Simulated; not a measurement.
Single-point calculation of SnO2

System: SnO2 (I4₁/amd, 6 atoms in the cell).
Method: DFT r2SCAN, scalar-relativistic, plane waves, PAW; levels and slopes on a dense k mesh at the converged density, no spin polarisation.

The structure derives from a Materials Project entry. Figures and captions count atoms from 1; the log counts them from 0 in places.

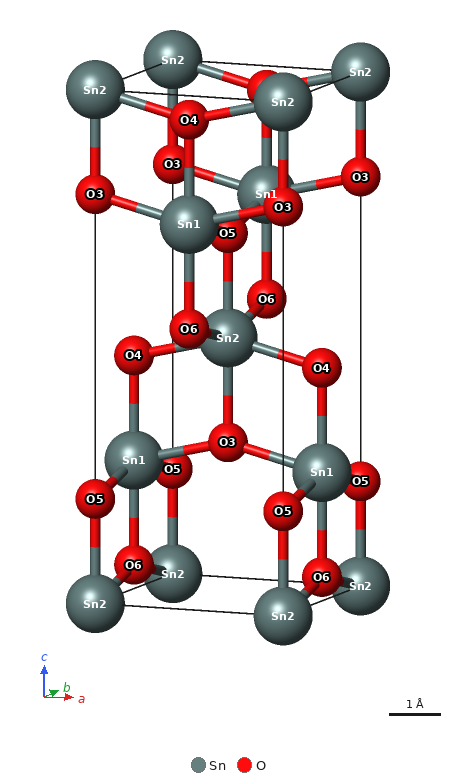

*The structure (ball-and-stick view of the cell 2 times as large as that of the calculation, set on its symmetry axes, seen slightly off an axis; atoms are numbered from 1 in the order of the input).*

Near neighbours in the crystal (not all of them lie inside the picture): Sn has 6 O at 2.06 to 2.09 Å; O has 3 Sn at 2.06 to 2.09 Å.

### Summary

```tsv
quantity	value
outcome	converged
space group (tolerance 0.01 Å)	I4₁/amd (141)
electrons treated	52
free energy	−14351.9120 eV
Fermi energy	7.696 eV
gap on the k-point mesh	2.27 eV
pressure	−0.89 GPa
largest force (length of the vector)	0.051 eV/Å
hardware	2 threads of AMD EPYC (Zen 5), 32 GiB of memory available, shared host
wall time	45 s (CPU time 88 s)
peak memory	1.9 GiB
```

### The input
```yaml
crystal:
  lattice:
    - [-2.00006861, 2.00006861, 5.12367886]
    - [2.00006861, -2.00006861, 5.12367886]
    - [2.00006861, 2.00006861, -5.12367886]
  atoms:
    - { symbol: Sn, position: [0.75, 0.25, 0.5] }
    - { symbol: Sn, position: [0.0, 0.0, 0.0] }
    - { symbol: O, position: [0.79652259, 0.79652259, 0.0] }
    - { symbol: O, position: [0.95347741, 0.45347741, 0.5] }
    - { symbol: O, position: [0.20347741, 0.20347741, 0.0] }
    - { symbol: O, position: [0.54652259, 0.04652259, 0.5] }
basis:
  ecutwfc: 500
kpoints:
  mp_grid: { grid: [14, 14, 14] }
hamiltonian:
  xc: r2scan
scf:
  occupations: { method: gaussian, width: 0.05 }
output:
  forces: true
  eigenvalues: true
  eigenstates:
    nscf_kmesh: { grid: [24, 24, 24] }
    top_band: c6
    de_dk: true
    localisation: true
  stress: true
checkpoint:
  write: ck
  compress: false
  write_wavefunctions: false
  write_every: 100000
```

Launch command:
```bash
dft run input.yaml --threads 2 --pin off --max-ram 5120MiB --backend cpu --events-out ev --progress --plain --runs-dir out
```

### The program's output
```
basis.fft_grid_basis auto: the FFT boxes are laid along the combinations [[1, 0, 1], [0, 1, 1], [0, 0, 1]] of the cell's own vectors, 4.000, 4.000 and 5.853 Å long. The dense box has 30×30×45 points. Along the cell's own vectors, as sized, it would have 45×45×45, 2.25 times as many. Of the 16 symmetry operations that the crystal satisfies within crystal.symmetry.tolerance (time reversal apart; of a slab, those that keep its plane) the dense box along the cell's own vectors carries 16, and the one as laid loses 12 of those. basis.fft_grid_basis: typed keeps the cell's own vectors: state it where this run's energies or levels are differenced outside the engine with another run's, or held beside a run that keeps those vectors.
Engine: dft, x86_64-unknown-linux-gnu
Pseudopotentials: kind: paw
Pseudopotential: Sn, paw, valence charge 14, recommended cutoff 500 eV (meta_gga), Sn.paw
Pseudopotential: O, paw, valence charge 6, recommended cutoff 500 eV (meta_gga), O.paw
Functional definition: r2SCAN
  parameter k0 = 0.174
  parameter k1 = 0.065
  parameter a1 = 4.9479
  exchange = r2scan_x(k0 = k0, k1 = k1, a1 = a1)
  correlation = r2scan_c
Crystal: 6 atoms, lattice volume = 81.984 Å³
Basis set: ecut = 500 eV, 2099 PW (Γ), FFT grids on a1+a3, a2+a3, a3, exchange–correlation on 120×120×180 points (64 copies of the dense FFT grid, shifted against one another)
Bands: 32, of which v1, the nominal top of the filled ones, is band 26 counted from 1 (25 counted from 0)
Symmetry: 16 space group operations
Space group: I41/amd (ITA 141), of the structure as read, at distance tolerance 4.3e-5 Å
k-points: 244 of 2744
Non-local potential: Sn, projectors of the file, l = 0: 2, l = 1: 2, l = 2: 2, l = 3: 2
Non-local potential: O, projectors of the file, l = 0: 2, l = 1: 2, l = 2: 1
PAW form: soft (Blöchl's): semilocal exchange-correlation on the pseudo side does not see the compensation charge
PAW frozen core: Sn, regenerated for the run's functional (the file was generated under x = pbe(κ = 0.804, μ = 0.2195149727645171), c = pbe(β = 0.06672455060314922))
PAW frozen core: O, regenerated for the run's functional (the file was generated under x = pbe(κ = 0.804, μ = 0.2195149727645171), c = pbe(β = 0.06672455060314922))
PAW one-centre angular grid: Sn, 590 points (default); XC on 249 of its mesh's 2787 points in the sphere
PAW one-centre angular grid: O, 302 points (default); XC on 160 Gauss nodes
Initial density: superposition of atomic densities (neutral atoms: chi_scale 0, normalization atom), corrected by the library's trained network
Initial wavefunctions: pseudopotential atomic-orbital guess
Functional: x = r2scan, c = r2scan; τ floored in thin density (d = 2e-4 eV/Å³)
SCF iter   1: F=—  HF=-14351.805612 eV  |F-HF|=—  |Δ(HF+E_count)|=         —  Δρ=1.10e-2  dr2=7.47e-2  dr2_τ=2.72e-1  ethr=1.77e-3  ⟨swp⟩=6.1  Hψ=34469  notcnv=0  defer=21
preconditioner: auto → Resta (q_TF=auto, 2.529 Å⁻¹)  ε∞=3.1  [insulator: Δε(μ)=2.344 eV  Ē_g=20.420 eV  σ=0.050 eV  W_gap=1.00  n_scr=24 (ndim 8)  ℏωp=29.6 eV  f_vac=0.141  D(μ)=0.00/eV (n_scr^D=0)  ε∞_Penn≈3.1]
SCF iter   2: F=—  HF=-14351.912263 eV  |F-HF|=—  |Δ(HF+E_count)|=   1.07e-1  Δρ=6.23e-3  dr2=1.64e-2  dr2_τ=1.46e-3  ethr=1.44e-4  ⟨swp⟩=2.2  Hψ=14711  notcnv=0  defer=458
SCF iter   3: F=—  HF=-14351.912011 eV  |F-HF|=—  |Δ(HF+E_count)|=   2.52e-4  Δρ=1.33e-3  dr2=1.24e-3  dr2_τ=1.56e-4  ethr=3.15e-5  ⟨swp⟩=1.0  Hψ=7350  notcnv=0  defer=458
SCF iter   4: F=—  HF=-14351.911988 eV  |F-HF|=—  |Δ(HF+E_count)|=   2.32e-5  Δρ=3.04e-4  dr2=6.27e-5  dr2_τ=5.66e-6  ethr=2.39e-6  ⟨swp⟩=2.2  Hψ=10698  notcnv=0  defer=458
SCF iter   5: F=—  HF=-14351.911994 eV  |F-HF|=—  |Δ(HF+E_count)|=   5.53e-6  Δρ=1.04e-4  dr2=1.17e-5  dr2_τ=5.20e-7  ethr=1.21e-7  ⟨swp⟩=2.0  Hψ=10960  notcnv=0  defer=458
SCF iter   6: F=—  HF=-14351.911991 eV  |F-HF|=—  |Δ(HF+E_count)|=   2.56e-6  Δρ=3.85e-5  dr2=1.33e-6  dr2_τ=5.56e-8  ethr=2.24e-8  ⟨swp⟩=2.9  Hψ=13432  notcnv=0  defer=458
SCF iter   7: F=—  HF=-14351.911991 eV  |F-HF|=—  |Δ(HF+E_count)|=   1.48e-8  Δρ=6.72e-6  dr2=3.91e-8  dr2_τ=2.52e-9  ethr=2.56e-9  ⟨swp⟩=2.0  Hψ=10738  notcnv=0  defer=458
SCF iter   8: F=—  HF=-14351.911991 eV  |F-HF|=—  |Δ(HF+E_count)|=   4.99e-9  Δρ=1.14e-6  dr2=1.36e-9  dr2_τ=2.51e-11  ethr=7.52e-11  ⟨swp⟩=2.0  Hψ=10193  notcnv=0  defer=458
SCF iter   9: F=—  HF=-14351.911991 eV  |F-HF|=—  |Δ(HF+E_count)|=  5.46e-11  Δρ=4.50e-7  dr2=1.50e-10  dr2_τ=8.04e-12  ethr=2.62e-12  ⟨swp⟩=3.0  Hψ=15701  notcnv=0  defer=458
SCF iter  10: F=-14351.911991 eV  HF=-14351.911991 eV  |F-HF|=1.64e-11  |Δ(HF+E_count)|=  2.55e-11  Δρ=3.18e-8  dr2=7.08e-13  dr2_τ=3.57e-14  ethr=1.00e-12  ⟨swp⟩=10.3  Hψ=47136  notcnv=0
SCF 1 converged in 10 iterations: F = -14351.911991 eV  dr2 = 7.08e-13
  greatest PAW one-centre occupation: 0.996 electrons in one spin orbital (limit 2), on the Sn atom at site 1 (counted from 0), in its partial waves of l = 2
```

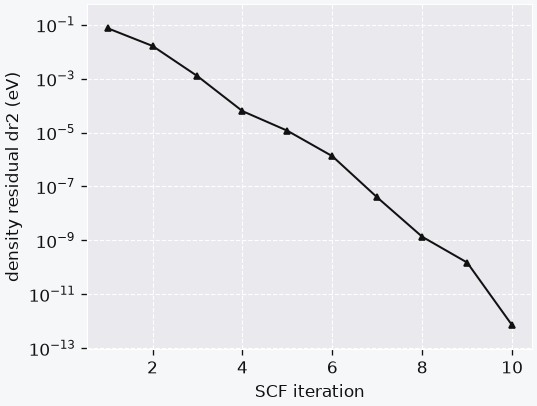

*Convergence of the self-consistent field: density residual dr2 against the SCF iteration.*

The residual falls at every step.

```
NSCF: frozen V_eff on 1063 k-points
SCF converged after 10 iterations
Free energy (F): -14351.911991 eV
Harris-Foulkes:  -14351.911991 eV  (|F-HF|=1.64e-11)
Internal energy: -14351.911991 eV  (E = F + TS)
E sigma→0 (E₀):  -14351.911991 eV
Fermi energy:    7.696161 eV
--- Per-component energies (eV) ---
  E_band       = -260.692803
  E_kinetic    = 1084.492667
  E_local      = -3564.699864  (includes V_loc(G=0)·N_el)
  E_nonlocal   = 131.451178
  E_hartree    = 1793.849915
  E_xc         = -1035.133158
  E_vxc        = -622.130517  (∫ρ·V_xc dr)
  E_paw        = -8985.989411  (= ΣΔE_a)
  E_vpaw       = -917.101418  (= ΣTr[D̂ρ^β])
  E_aug_tail   = 0.003975  (compensation charges beyond the density's cutoff)
  E_vtau       = 39.591346  (kinetic-family band-sum trace: ∫τ·v_τ [+ j·A + Jᵃ·Aᵃ] dr)
  E_ewald      = -3777.230169
  E_core_change = 1.342876  (= ΣΔE_core)
  E_smearing   = -0.000000  (= −TS)
  E_closure    = 0.000000  (closes the sum)
  Σ components = -14351.911991   (vs F -14351.911991, Δ=0.00e0)
--- Forces (eV/Å), atoms counted from 1 ---
  atom   1  Sn     0.00000000     0.00000000     0.00000000
  atom   2  Sn     0.00000000     0.00000000     0.00000000
  atom   3  O      0.00000000    -0.00000000     0.05081169
  atom   4  O      0.00000000    -0.00000000    -0.05081169
  atom   5  O      0.00000000     0.00000000    -0.05081169
  atom   6  O      0.00000000     0.00000000     0.05081169
  max |Σ_I F_I| component: 6.94e-18 eV/Å
--- Stress (GPa, compression-positive) ---
       -0.622890       0.000000       0.000000
        0.000000      -0.622890      -0.000000
       -0.000000       0.000000      -1.413353
  P = ⅓ Tr σ = -0.8864 GPa (-8.864 kbar)
--- Band table (eV; the first three rows and the last of 244) ---
  k-point 0: bands = ["-14.5095", "-14.4876", "-14.3331", "-13.6557", "-13.5404", "-13.5404", "-13.3977", "-13.3883", "-13.3883", "-13.3572", "-12.7021", "-9.9632", "-9.2887", "-9.0796", "1.7986", "1.8550", "1.8550", "2.4833", "3.1810", "3.1810", "4.9313", "5.5653", "5.8972", "5.8972", "6.1563", "6.1563", "8.8321", "12.8771", "16.5335", "17.1553", "17.3137", "19.1984"]
  k-point 1: bands = ["-14.4977", "-14.4617", "-14.3087", "-13.6734", "-13.5418", "-13.5369", "-13.3990", "-13.3987", "-13.3909", "-13.3579", "-12.6303", "-10.0111", "-9.3050", "-9.1652", "1.0136", "1.9893", "2.2807", "2.6585", "2.9225", "3.5326", "5.0638", "5.5055", "5.6839", "5.9127", "6.0792", "6.1863", "9.1861", "12.9186", "16.6424", "17.1822", "17.2842", "18.8021"]
  k-point 2: bands = ["-14.4636", "-14.3856", "-14.2370", "-13.7242", "-13.5462", "-13.5266", "-13.4124", "-13.4013", "-13.3984", "-13.3619", "-12.4360", "-10.1476", "-9.4030", "-9.3577", "0.2717", "2.0603", "2.3211", "2.3681", "3.4558", "4.1785", "5.1061", "5.3377", "5.4706", "5.8632", "5.9562", "6.2625", "10.0062", "13.0550", "16.9044", "17.1992", "17.2718", "17.9552"]
  k-point 243: bands = ["-14.6743", "-14.6743", "-13.7896", "-13.7896", "-13.5804", "-13.5804", "-13.3774", "-13.3774", "-13.3450", "-13.3450", "-11.7987", "-11.7987", "-8.7566", "-8.7566", "1.4698", "1.4698", "3.1562", "3.1562", "3.7940", "3.7940", "3.8793", "3.8793", "5.5284", "5.5284", "6.2622", "6.2622", "11.5124", "11.5124", "14.8588", "14.8588", "19.5133", "19.5133"]
--- Fermi surface from the table of eigenstates not read: on its mesh, or on one of the eight of every second point, the electrons fill whole bands (an insulator's do; a metal wants a denser output.eigenstates.nscf_kmesh) ---
```

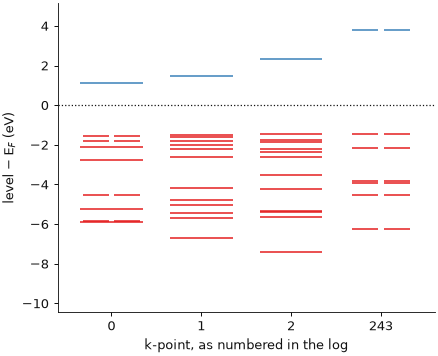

*Kohn–Sham levels near the Fermi level (dotted) at the few k-points that the log prints; levels within 0.02 eV of each other stand side by side.*

Among these points the highest filled and lowest empty levels are 2.57 eV apart; the gap on the full mesh, 2.27 eV, has an edge at a point that isn't printed.
